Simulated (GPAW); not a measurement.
**Cost against accuracy in the optics of Al2Au**

Settings are changed, step by step, from a base run on Al2Au.

Method: DFT, PBE, plane-wave PAW (GPAW data sets), scalar-relativistic, RPA, optical limit, in GPAW 26.7.0.

## Step 1: Starting point

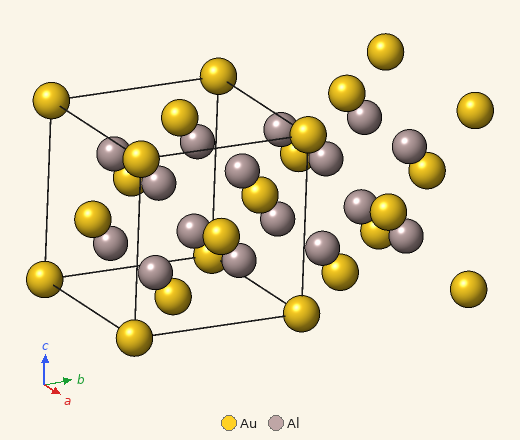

The starting structure, seen slightly off an axis (gold yellow, aluminium light grey). 1×2×1 cells are drawn. This picture shows the conventional cell, with its axes. Some periodic images of atoms are drawn too.

## Step 2: Ground state

The self-consistent density comes first; it also tells whether there is a gap, which decides the occupations and the need for a Drude term.

This step: DFT, PBE, plane-wave PAW (GPAW data sets), scalar-relativistic, ground state (GPAW 26.7.0).

Contents of gs.py:

```python
from ase import Atoms
from ase.dft.bandgap import bandgap
from gpaw import GPAW, PW, FermiDirac

atoms = Atoms(['Au', 'Al', 'Al'],
              cell=[[0.000000000000, 3.000000000000, 3.000000000000],
                    [3.000000000000, 0.000000000000, 3.000000000000],
                    [3.000000000000, 3.000000000000, 0.000000000000]],
              scaled_positions=[[0.000000000000, 0.000000000000, 0.000000000000],
                                [0.750000000000, 0.750000000000, 0.750000000000],
                                [0.250000000000, 0.250000000000, 0.250000000000]],
              pbc=[True, True, True])
atoms.calc = GPAW(mode=PW(500), xc='PBE', kpts={'size': (7, 7, 7), 'gamma': True},
                  occupations=FermiDirac(0.05), maxiter=150, txt='gs.txt')
print('energy (eV)', atoms.get_potential_energy())
print('Fermi level (eV)', atoms.calc.get_fermi_level())
print('valence electrons', atoms.calc.get_number_of_electrons())
print('gap (eV)', bandgap(atoms.calc, output=None)[0])
print('direct gap (eV)', bandgap(atoms.calc, direct=True, output=None)[0])
atoms.calc.write('gs.gpw')
```

The run is started by

```sh
$ OMP_NUM_THREADS=1 python gs.py
```

Numbers of over 12 decimals in the logs are rounded to 6 here.

What it wrote:

```text
__  _  _
 | _ |_)|_||  |
 |__||  | ||/\| - 26.7.0

Versions:
  Python: 3.12.14
  ASE:    3.29.0
  Numpy:  2.5.5
  Scipy:  1.18.1
  Libxc:  7.0.0

Input parameters:
  mode=PW(ecut=500.0),
  kpts=MonkhorstPack(size=(7, 7, 7), gamma=True),
  maxiter=150,
  occupations=Occupations(name='fermi-dirac', width=0.05, fixmagmom=False),
  xc=XC(name='PBE')

Diagonalizing LCAO Hamiltonian
Converting LCAO to pw mode

[...]
| band index |      eig [eV] | occ [0-2] |
|          0 |        -3.097 |     2.000 |
|          1 |         0.848 |     2.000 |
|          2 |         0.848 |     2.000 |
[...]
|         13 |        13.277 |     0.000 |
|         14 |        13.277 |     0.000 |

No gap
No difference between direct/indirect transitions

--- standard output ---
energy (eV) -11.907823
Fermi level (eV) 7.443664
valence electrons 17.0
gap (eV) 0.0
direct gap (eV) 0.0
[key lines of the parts left out:]
Converged in 9 steps
Free energy:     -11.911905
dipole moment: (-21.268021, -21.268021, -21.268021)  # |e|*Ang
```

Elapsed: 11 s, on 1 thread of Arm Neoverse V1, shared host; peak memory 0.16 GiB.

Read-outs, printed or worked out from the files:

- energy: -11.91 eV
- Fermi energy: 7.444 eV
- electrons: 17

There are states at the Fermi level within the smearing, so the occupations stay smeared and the carriers get a Drude term.

## Step 3: Bands for the response

The response needs many more empty bands than the density does.

This step: DFT, PBE, plane-wave PAW (GPAW data sets), scalar-relativistic, bands at fixed density (GPAW 26.7.0).

Contents of nscf.py:

```python
from ase.dft.bandgap import bandgap
from gpaw import GPAW, FermiDirac

calc = GPAW('gs.gpw').fixed_density(kpts={'size': (16, 16, 16), 'gamma': True}, nbands=43, convergence={'bands': 37},
                                    occupations=FermiDirac(0.05), txt='nscf.txt')
print('gap (eV)', bandgap(calc, output=None)[0])
print('direct gap (eV)', bandgap(calc, direct=True, output=None)[0])
print('top band over the Fermi level (eV)', min(calc.get_eigenvalues(kpt=k)[36] for k in range(len(calc.get_ibz_k_points()))) - calc.get_fermi_level())
calc.write('full.gpw', mode='all')
```

The run is started by

```sh
$ OMP_NUM_THREADS=1 python nscf.py
```

What it wrote:

```text
Diagonalizing LCAO Hamiltonian
Converting LCAO to pw mode
convergence criteria:
- Maximum integral of absolute [eigenst]ate change: 4e-08 eV^2 / valence electron
maximum number of iterations: 150

SCF iterations
|iter     |      energy | eigst |  dens |
|iter:   1||             | +3.51 |       |
|iter:   2||             | +2.06 |       |
|iter:   3||             | +1.18 |       |
[...]
|iter:  14||             | -6.50 |       |
|iter:  15||             | -6.99 |       |
|iter:  16||             | -7.44c|       |
SCF steps: 16
  __  _  _
 | _ |_)|_||  |
 |__||  | ||/\| - 26.7.0

Versions:
  Python: 3.12.14
  ASE:    3.29.0
  Numpy:  2.5.5
  Scipy:  1.18.1
  Libxc:  7.0.0

Input parameters:
  mode=PW(ecut=500.0),
  convergence={'bands': 37},
  gpts=array([24, 24, 24]),
  kpts=MonkhorstPack(size=(16, 16, 16), gamma=True),
  maxiter=150,
  nbands=43,
  occupations=Occupations(name='fermi-dirac', width=0.05, fixmagmom=False),
  parallel={},
  xc=XC(name='PBE')

--- standard output ---
gap (eV) 0.0
direct gap (eV) 0.0
top band over the Fermi level (eV) 28.311752
```

The job ended after 4.7 min (1 thread; peak memory 0.34 GiB).

## Step 4: Dielectric function, RPA

Local fields let the induced charge screen the field inside the cell, which as a rule lowers ε, most along directions where the density is uneven.

This step: DFT, PBE, plane-wave PAW (GPAW data sets), scalar-relativistic, RPA, optical limit (GPAW 26.7.0).

Contents of df.py:

```python
from gpaw.response.df import DielectricFunction

df = DielectricFunction('full.gpw', frequencies={'type': 'nonlinear', 'domega0': 0.03, 'omega2': 8},
                        ecut=50,
                        eta=0.1,
                        nbands=37,
                        rate=0.2,
                        txt='df.txt')
for direction in ['x']:
    df.get_dielectric_function(xc='RPA', direction=direction, filename=f'df_{direction}.csv')
```

The run is started by

```sh
$ OMP_NUM_THREADS=1 python df.py
```

What it wrote:

```text
Using integrator: PointIntegrator
NonLinearFrequencyDescriptor(from 0.000 to 43.551 eV, 447 points)
Nonperiodic BCs:  [False False False]
Using integrator: PointIntegrator
NonLinearFrequencyDescriptor(from 0.000 to 43.551 eV, 447 points)
Nonperiodic BCs:  [False False False]
Using integrator: PointIntegrator

Calculating chi0 body with:
    Ground state adapter containing:
    Number of spins: 1
    Number of kpoints: 4096
    Number of irreducible kpoints: 145
    Number of completely occupied states: 6
    Number of partially occupied states: 9

[...]
Integral kind: spectral function wings

Calculating drude chi0 with:
    Number of frequency points:447
    Plasma frequency decay rate: 0.2 eV

    Ground state adapter containing:
    Number of spins: 1
    Number of kpoints: 4096
    Number of irreducible kpoints: 145
    Number of completely occupied states: 6
    Number of partially occupied states: 9

Symmetries of q_c:
    Direct symmetries (Uq -> q): 48
    Indirect symmetries (TUq -> q): 0
In total 48 allowed symmetries.

145 groups of equivalent kpoints. 96.4599609375% reduction.

Integral kind: intraband
Plasma frequency:
[[8.21+0.j 0.  -0.j 0.  +0.j]
 [0.  -0.j 8.21+0.j 0.  +0.j]
 [0.  -0.j 0.  +0.j 8.21+0.j]]
```

Run time: 35 s. Hardware: 1 thread; peak memory 0.31 GiB.

Numbers from this step:

| Property | Result |
| --- | --- |
| main peak of the optical conductivity above 1 eV, first axis | 3.224 eV |
| centre of weight of the strongest loss peak in the window | 16.81 eV |

The Im ε, E ∥ x has structure finer than the step of the table below, so its rows give means over 2 eV, whole bins alone (the curve runs from 0.619 to 19.9 eV). Peaks (eV: height): 3.2: 21.7.

The Im ε, E ∥ x by photon energy; means over each step:

```csv
photon energy (eV),"Im ε, E ∥ x"
2,13.2
4,11.8
6,3.68
8,1.73
10,1.47
12,0.959
14,0.597
16,0.375
18,0.307
```

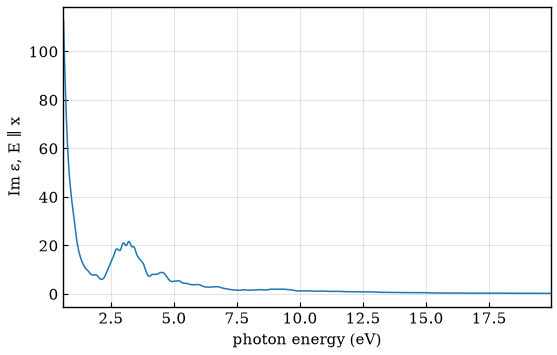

Im ε, E ∥ x against photon energy.

## Step 5: Carrier damping, 0.4 eV

The carriers' scattering rate is a typed number in the Drude term.

df.py, as its differences from that of step 4:

```diff
@@ -6,3 +6,3 @@
                         nbands=37,
-                        rate=0.2,
+                        rate=0.4,
                         txt='df.txt')
```

The run is started by

```sh
$ OMP_NUM_THREADS=1 python df.py
```

What it wrote:

```text
Using integrator: PointIntegrator
NonLinearFrequencyDescriptor(from 0.000 to 43.551 eV, 447 points)
Nonperiodic BCs:  [False False False]
Using integrator: PointIntegrator
NonLinearFrequencyDescriptor(from 0.000 to 43.551 eV, 447 points)
Nonperiodic BCs:  [False False False]
Using integrator: PointIntegrator

Calculating chi0 body with:
    Ground state adapter containing:
    Number of spins: 1
    Number of kpoints: 4096
    Number of irreducible kpoints: 145
    Number of completely occupied states: 6
    Number of partially occupied states: 9

[...]
Integral kind: spectral function wings

Calculating drude chi0 with:
    Number of frequency points:447
    Plasma frequency decay rate: 0.4 eV

    Ground state adapter containing:
    Number of spins: 1
    Number of kpoints: 4096
    Number of irreducible kpoints: 145
    Number of completely occupied states: 6
    Number of partially occupied states: 9

Symmetries of q_c:
    Direct symmetries (Uq -> q): 48
    Indirect symmetries (TUq -> q): 0
In total 48 allowed symmetries.

145 groups of equivalent kpoints. 96.4599609375% reduction.

Integral kind: intraband
Plasma frequency:
[[8.21+0.j 0.  -0.j 0.  +0.j]
 [0.  -0.j 8.21+0.j 0.  +0.j]
 [0.  -0.j 0.  +0.j 8.21+0.j]]
```

It took 35 s on 1 thread; peak memory 0.31 GiB.

Read-outs, printed or worked out from the files:

```
main peak of the optical conductivity above 1 eV, first axis : 3.223 eV
centre of weight of the strongest loss peak in the window    : 16.83 eV
```

The runs together. Table of Im ε by photon energy; read off at these points:

```csv
photon energy (eV),base run,"carrier damping, 0.4 eV"
2.0,6.98,9.91
3.2,21.5,22.3
4.0,7.38,7.78
6.0,3.81,3.94
8.0,1.54,1.60
10.0,1.26,1.29
12.0,0.937,0.952
14.0,0.574,0.584
16.0,0.365,0.372
18.0,0.308,0.312
```

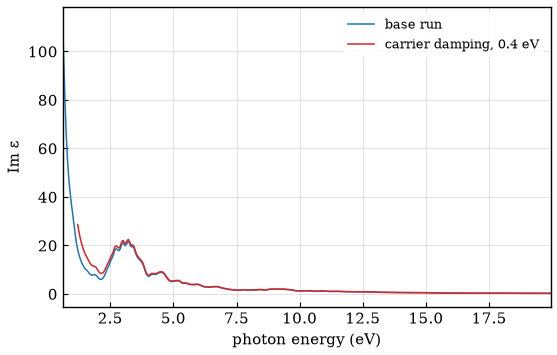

Im ε against photon energy.

The conductivity's main peak above 1 eV stays at 3.22 eV and the centre of weight of the strongest loss peak stays at 16.8 eV, at about the same cost with the bands' step included (this step alone took 35 s, against 35 s).

The Im ε (base run) has a distinct peak at 3.22 eV. 

## Step 6: A changed input

In this try the input is made faulty on purpose, to show what that does.

df.py, as its differences from that of step 5:

```diff
@@ -4,5 +4,5 @@
                         ecut=50,
-                        eta=0.1,
+                        eta=2.0,
                         nbands=37,
-                        rate=0.4,
+                        rate=0.2,
                         txt='df.txt')
```

The run is started by

```sh
$ OMP_NUM_THREADS=1 python df.py
```

What it wrote:

```text
Using integrator: PointIntegrator
NonLinearFrequencyDescriptor(from 0.000 to 43.551 eV, 447 points)
Nonperiodic BCs:  [False False False]
Using integrator: PointIntegrator
NonLinearFrequencyDescriptor(from 0.000 to 43.551 eV, 447 points)
Nonperiodic BCs:  [False False False]
Using integrator: PointIntegrator

Calculating chi0 body with:
    Ground state adapter containing:
    Number of spins: 1
    Number of kpoints: 4096
    Number of irreducible kpoints: 145
    Number of completely occupied states: 6
    Number of partially occupied states: 9

    Linear response parametrization:
    q_c: [0.0, 0.0, 0.0]
    Number of frequency points: 447
    Planewave cutoff: 50.0
    Number of bands: 37
    Number of planewaves: 51
    Broadening (eta): 2.0

Integrating chi0 body.

Symmetries of q_c:
    Direct symmetries (Uq -> q): 48
    Indirect symmetries (TUq -> q): 0
In total 48 allowed symmetries.

145 groups of equivalent kpoints. 96.4599609375% reduction.

Integral kind: spectral function

Calculating chi0 optical extensions with:
    Ground state adapter containing:
    Number of spins: 1
    Number of kpoints: 4096
    Number of irreducible kpoints: 145
    Number of completely occupied states: 6
    Number of partially occupied states: 9

    Linear response parametrization:
    Number of frequency points: 447
    Planewave cutoff: 50.0
    Number of bands: 37
    Number of planewaves: 51
    Broadening (eta): 2.0
Integrating chi0 head and wings.

Symmetries of q_c:
    Direct symmetries (Uq -> q): 48
    Indirect symmetries (TUq -> q): 0
In total 48 allowed symmetries.

145 groups of equivalent kpoints. 96.4599609375% reduction.

Integral kind: spectral function wings

Calculating drude chi0 with:
    Number of frequency points:447
    Plasma frequency decay rate: 0.2 eV

    Ground state adapter containing:
    Number of spins: 1
    Number of kpoints: 4096
    Number of irreducible kpoints: 145
    Number of completely occupied states: 6
    Number of partially occupied states: 9

Symmetries of q_c:
    Direct symmetries (Uq -> q): 48
    Indirect symmetries (TUq -> q): 0
In total 48 allowed symmetries.

145 groups of equivalent kpoints. 96.4599609375% reduction.

Integral kind: intraband
Plasma frequency:
[[8.21+0.j 0.  -0.j 0.  +0.j]
 [0.  -0.j 8.21+0.j 0.  +0.j]
 [0.  -0.j 0.  +0.j 8.21+0.j]]
```

It took 36 s on 1 thread; peak memory 0.31 GiB.

The run finished. A setting was moved off its sound value on purpose, so it serves as a test and not as the result.

The fault put into the input: a broadening of electronvolts.

The cure is to go back to the base run's input.

The conductivity's main peak above 1 eV, at 3.22 eV before, now lies at 4.43 eV, at about the same cost with the bands' step included (this step alone took 36 s, against 35 s). The lines are 2 eV wide here and 0.1 eV there, which moves peaks by itself.

The runs together. The Im ε by photon energy; read off at these points:

```csv
photon energy (eV),sound run,this run
1.0,34.2,28.3
2.0,6.98,8.28
3.0,21.0,6.86
3.2,21.5,6.73
4.0,7.38,6.03
5.0,5.23,4.80
6.0,3.81,3.66
7.0,2.26,2.81
8.0,1.54,2.22
9.0,1.94,1.83
10.0,1.26,1.53
11.0,1.17,1.28
12.0,0.937,1.07
13.0,0.776,0.900
14.0,0.574,0.753
15.0,0.497,0.632
16.0,0.365,0.536
17.0,0.322,0.464
18.0,0.308,0.409
19.0,0.298,0.366
```

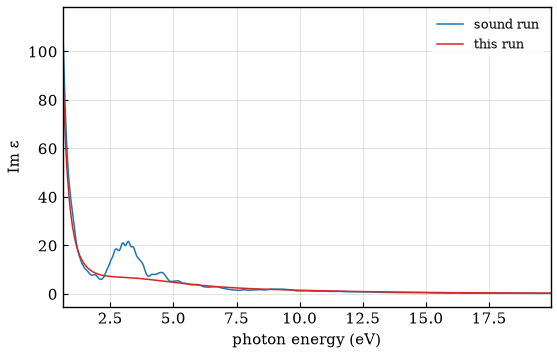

Im ε against photon energy.

## Step 7: Local-field cutoff, 15 eV

The size of the dielectric matrix is changed.

df.py, as its differences from that of step 6:

```diff
@@ -3,4 +3,4 @@
 df = DielectricFunction('full.gpw', frequencies={'type': 'nonlinear', 'domega0': 0.03, 'omega2': 8},
-                        ecut=50,
-                        eta=2.0,
+                        ecut=15,
+                        eta=0.1,
                         nbands=37,
```

The run is started by

```sh
$ OMP_NUM_THREADS=1 python df.py
```

What it wrote:

```text
Using integrator: PointIntegrator
NonLinearFrequencyDescriptor(from 0.000 to 43.551 eV, 447 points)
Nonperiodic BCs:  [False False False]
Using integrator: PointIntegrator
NonLinearFrequencyDescriptor(from 0.000 to 43.551 eV, 447 points)
Nonperiodic BCs:  [False False False]
Using integrator: PointIntegrator

Calculating chi0 body with:
    Ground state adapter containing:
    Number of spins: 1
    Number of kpoints: 4096
    Number of irreducible kpoints: 145
    Number of completely occupied states: 6
    Number of partially occupied states: 9

[...]
Integral kind: spectral function wings

Calculating drude chi0 with:
    Number of frequency points:447
    Plasma frequency decay rate: 0.2 eV

    Ground state adapter containing:
    Number of spins: 1
    Number of kpoints: 4096
    Number of irreducible kpoints: 145
    Number of completely occupied states: 6
    Number of partially occupied states: 9

Symmetries of q_c:
    Direct symmetries (Uq -> q): 48
    Indirect symmetries (TUq -> q): 0
In total 48 allowed symmetries.

145 groups of equivalent kpoints. 96.4599609375% reduction.

Integral kind: intraband
Plasma frequency:
[[8.21+0.j 0.  -0.j 0.  +0.j]
 [0.  -0.j 8.21+0.j 0.  +0.j]
 [0.  -0.j 0.  +0.j 8.21+0.j]]
```

Elapsed: 35 s, on 1 thread; peak memory 0.27 GiB.

Read-outs, printed or worked out from the files:

| Item | Value |
| --- | --- |
| main peak of the optical conductivity above 1 eV, first axis | 3.217 eV |

The local-field cutoff is low, so local fields may not be converged.

The Im ε has structure finer than the step of the table below, so its rows give means over 2 eV, whole bins alone (the curve runs from 0.619 to 19.9 eV). Peaks (eV: height): base run 3.2: 21.7; local-field cutoff, 15 eV 3.2: 22.3.

The runs together. Table of Im ε by photon energy; means over each step:

```csv
photon energy (eV),base run,"local-field cutoff, 15 eV"
2,13.2,13.6
4,11.8,11.9
6,3.68,3.59
8,1.73,1.71
10,1.47,1.46
12,0.959,0.966
14,0.597,0.610
16,0.375,0.398
18,0.307,0.328
```

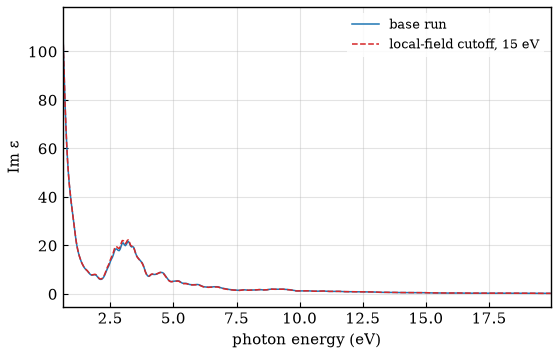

Im ε, plotted against photon energy.

The conductivity's main peak above 1 eV stays at 3.22 eV, at about the same cost with the bands' step included (this step alone took 35 s, against 35 s).

## Step 8: Broadening, 0.5 eV

Only the lines' width or shape changes, not the transitions.

df.py, as its differences from that of step 7:

```diff
@@ -3,4 +3,4 @@
 df = DielectricFunction('full.gpw', frequencies={'type': 'nonlinear', 'domega0': 0.03, 'omega2': 8},
-                        ecut=15,
-                        eta=0.1,
+                        ecut=50,
+                        eta=0.5,
                         nbands=37,
```

The run is started by

```sh
$ OMP_NUM_THREADS=1 python df.py
```

What it wrote:

```text
Using integrator: PointIntegrator
NonLinearFrequencyDescriptor(from 0.000 to 43.551 eV, 447 points)
Nonperiodic BCs:  [False False False]
Using integrator: PointIntegrator
NonLinearFrequencyDescriptor(from 0.000 to 43.551 eV, 447 points)
Nonperiodic BCs:  [False False False]
Using integrator: PointIntegrator

Calculating chi0 body with:
    Ground state adapter containing:
    Number of spins: 1
    Number of kpoints: 4096
    Number of irreducible kpoints: 145
    Number of completely occupied states: 6
    Number of partially occupied states: 9

[...]
Integral kind: spectral function wings

Calculating drude chi0 with:
    Number of frequency points:447
    Plasma frequency decay rate: 0.2 eV

    Ground state adapter containing:
    Number of spins: 1
    Number of kpoints: 4096
    Number of irreducible kpoints: 145
    Number of completely occupied states: 6
    Number of partially occupied states: 9

Symmetries of q_c:
    Direct symmetries (Uq -> q): 48
    Indirect symmetries (TUq -> q): 0
In total 48 allowed symmetries.

145 groups of equivalent kpoints. 96.4599609375% reduction.

Integral kind: intraband
Plasma frequency:
[[8.21+0.j 0.  -0.j 0.  +0.j]
 [0.  -0.j 8.21+0.j 0.  +0.j]
 [0.  -0.j 0.  +0.j 8.21+0.j]]
```

Wall time 36 s (1 thread); peak memory 0.31 GiB.

Numbers from this step:

| Item | Value |
| --- | --- |
| main peak of the optical conductivity above 1 eV, first axis | 3.338 eV |

The runs together. Table of Im ε by photon energy; read off at these points:

```csv
photon energy (eV),base run,"broadening, 0.5 eV"
1.0,34.2,34.6
2.0,6.98,9.54
3.0,21.0,14.1
3.2,21.5,14.1
4.0,7.38,9.40
5.0,5.23,5.78
6.0,3.81,3.74
7.0,2.26,2.51
8.0,1.54,1.87
9.0,1.94,1.82
10.0,1.26,1.43
11.0,1.17,1.18
12.0,0.937,0.982
13.0,0.776,0.801
14.0,0.574,0.633
15.0,0.497,0.518
16.0,0.365,0.414
17.0,0.322,0.354
18.0,0.308,0.331
19.0,0.298,0.306
```

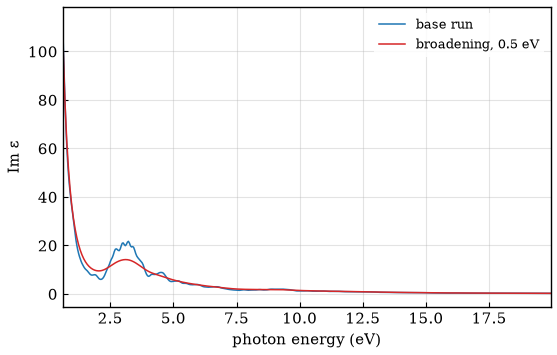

Im ε against photon energy.

The conductivity's main peak above 1 eV goes from 3.22 to 3.34 eV, at about the same cost with the bands' step included (this step alone took 36 s, against 35 s).

The Im ε (base run) has a distinct peak at 3.22 eV. 

(Continued in part 2 of 2.)

[Machine, clock and banner lines and Python warnings are left out of the logs.]

[Logs are printed without paths, hosts, clocks, repeated set-up lines and the standing remarks that a program may print on its own settings, such as how far it seeks lower states.]

[Hosts, paths, dates, database ids (printed as entryN), source tags and the programs' standing remarks are cut or masked in the printed files.]
